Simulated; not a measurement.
# InAs: electron bands, by element

InAs in the cubic space group F4̄3m, a = 6.036 Å. Computed with PBE (a plane-wave cutoff of 420 eV and 12 × 12 × 12 k-points). The size of the dots shows how much of each state lies on each element, as shares of the weight projected on atoms.

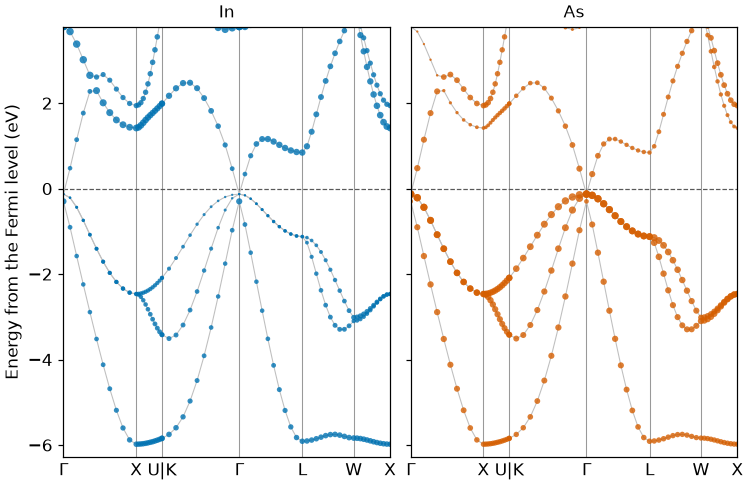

Within 0.3 eV of the Fermi level the states on these lines have 85 % of their weight on As and 15 % on In. Spin–orbit coupling is left out; with In in the crystal it would split and shift some of these bands, gaps included.

The run (SCF, bands and DOS, PBE, InAs, 2 atoms, k-mesh 12×12×12, cutoff 420 eV, dense mesh 16×16×16) took 7 s on 4 threads of Arm Neoverse V2, shared host.
